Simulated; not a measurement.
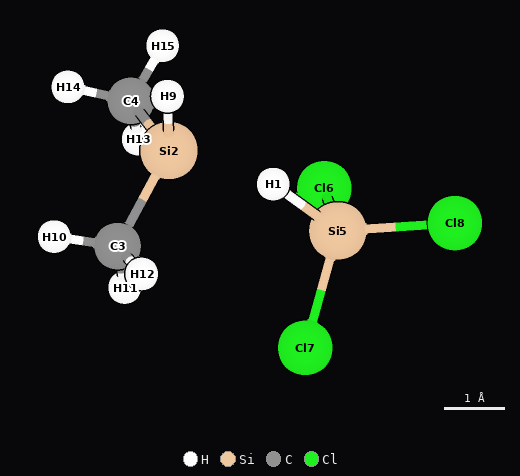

*The structure as given in the input (ball-and-stick view, seen at a tilt; atoms are numbered from 1 in the order of the input).*

## Single-point calculation, with input and output: C₂H₈Cl₃Si₂

The run: single-point calculation of C₂H₈Cl₃Si₂, multiplicity 2. Method and program: UKS PBE0-D4/def2-TZVPP.

The geometry is a transition state. The reaction was set up to form H1–Si5 and to break H1–Si2 (atoms counted from 1 in the order of the input); sticks are drawn by distance alone. The geometry comes from this level: PBE0-D4/def2-TZVP.

### Input file
```yaml
crystal:
  periodic: [false, false, false]
  atoms:
    - {symbol: H, position_ang: [0.955991, 0.044010, 0.883031]}
    - {symbol: Si, position_ang: [-0.249222, -1.118470, -0.069949]}
    - {symbol: C, position_ang: [0.192831, -0.806603, -1.859953]}
    - {symbol: C, position_ang: [-1.925726, -0.433091, 0.396379]}
    - {symbol: Si, position_ang: [1.613821, 1.488935, 1.305325]}
    - {symbol: Cl, position_ang: [0.091299, 2.638310, 2.058537]}
    - {symbol: Cl, position_ang: [2.267891, 2.364600, -0.429922]}
    - {symbol: Cl, position_ang: [3.155744, 1.475664, 2.654626]}
    - {symbol: H, position_ang: [-0.128393, -2.563308, 0.283452]}
    - {symbol: H, position_ang: [-0.534231, -1.279364, -2.527635]}
    - {symbol: H, position_ang: [0.202969, 0.265020, -2.073392]}
    - {symbol: H, position_ang: [1.180742, -1.207421, -2.096112]}
    - {symbol: H, position_ang: [-1.961528, 0.646412, 0.230005]}
    - {symbol: H, position_ang: [-2.715566, -0.895604, -0.203870]}
    - {symbol: H, position_ang: [-2.146721, -0.619189, 1.449377]}
basis:
  gaussian: {orbitals: def2-TZVPP}
magnetization: {spin_polarized: true, initial_magnetization: 1}
hamiltonian: {xc: pbe0, dispersion: d4}
output: {orbitals: {seedname: orbitals}}
```

Run on 4 CPU threads and a GPU, shared host.

Run as:
```bash
dft run in.yaml --threads 4 --pin off --events-out ev --progress --plain --max-ram 66560MiB --backend cuda --devices 0, --max-vram 37GiB
```

### Log
```
Functional definition: PBE0
  name "PBE0"
  cite "Adamo & Barone, J. Chem. Phys. 110, 6158 (1999) doi:10.1063/1.478522"
  cite "Perdew, Burke & Ernzerhof, Phys. Rev. Lett. 77, 3865 (1996) doi:10.1103/PhysRevLett.77.3865"
  parent pbe
  parameter a = 0.25
  parameter kappa = 0.804
  parameter beta = 0.06672455060314922
  exchange = (1 - a)*pbe_x(kappa = kappa, mu = beta*pi^2/3) + a*exact_x
  correlation = pbe_c(beta = beta)
2389 factors; their error is unknown
mean field evaluation 1: about -55501.6840 eV, gradient 4.7e1 eV
mean field evaluation 2: about -55498.0757 eV, gradient 5.1e1 eV
mean field evaluation 4: about -55511.6224 eV, gradient 2.1e0 eV
mean field evaluation 8: about -55511.6444 eV, gradient 6.1e-2 eV
mean field evaluation 16: about -55511.7650 eV, gradient 1.9e-4 eV
mean field -55511.76503660 eV, -2040.0197378692 hartree, gradient 2.3e-5 eV, S^2 0.755879; 0 other end points of the search recorded, 0 dependent functions left out
reference -55511.76507908 eV, -2040.0197394303 hartree; 50, 49 occupied and 334, 335 virtual orbitals, 2389 factors
Total energy: -55512.20590405 eV, -2040.0359394492 hartree
```

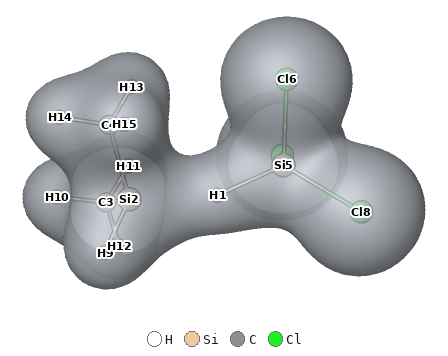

*Isosurface of the electron density at 0.1 e/Å³ (grey), seen at an oblique angle.*

At this value the surface is in one piece. On the grid the lowest density along these lines, outside the cores, is 0.42 e/Å³ (Si···H, 1.93 Å), 0.82 e/Å³ (C–Si, 1.87 Å), 0.69 e/Å³ (Si–Cl, 2.05 Å) and 1.9 e/Å³ (C–H, 1.09 Å).

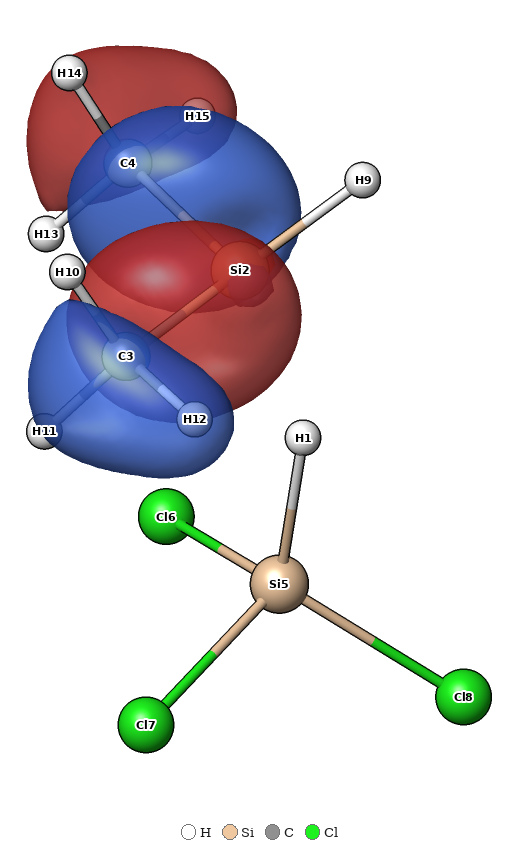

*One frontier orbital at ±0.15 Å⁻³ᐟ² (red and blue are the two phases), seen at an oblique angle.*

The HOMO−1 (β), at −9.17 eV. Its weight (Hirshfeld) is mainly on C4 (30 %), C3 (25 %) and Si2 (25 %).

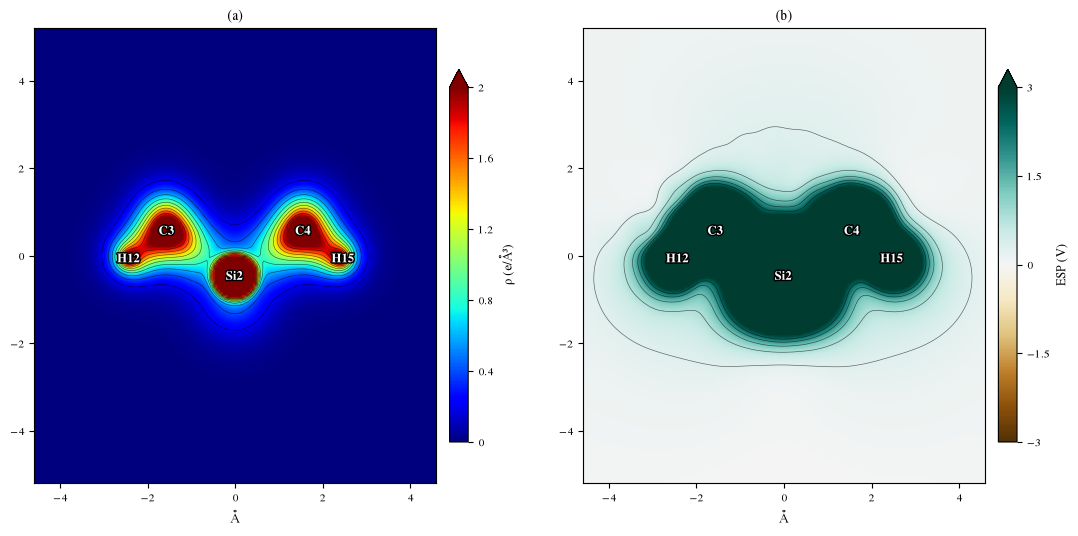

*(a) electron density; (b) electrostatic potential on the plane of atoms Si2, C4 and H15.*

The section cuts through Si, C and H sites. C–H (1.09 Å): ρ is about 2 e/Å³ halfway. The potential has no marked negative region in this plane.

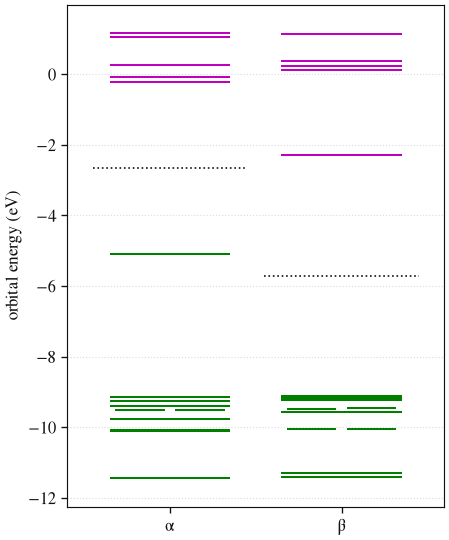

*Orbital energies near the frontier for α and β spins; the dotted line parts filled from empty levels, and levels within 0.02 eV of each other stand side by side.*

α: highest filled −5.08 eV, lowest empty −0.22 eV, 4.86 eV apart; β: highest filled −9.12 eV, lowest empty −2.30 eV, 6.82 eV apart.

### Key numbers

```csv
quantity,value
outcome,converged
total energy,−55512.2059 eV
mean-field energy,−55511.7651 eV
dispersion energy,−0.4408 eV
⟨S²⟩,0.756
SCF solution under orbital rotations,stable
HOMO (either spin),−5.08 eV
LUMO (either spin),−2.30 eV
wall time,6 s (CPU time 6.1 s)
peak memory,0.96 GiB
```

Hardware: one NVIDIA H100 GPU, with 4 threads of AMD EPYC 7R13. The machine and GPU were shared, and the program was a development build.
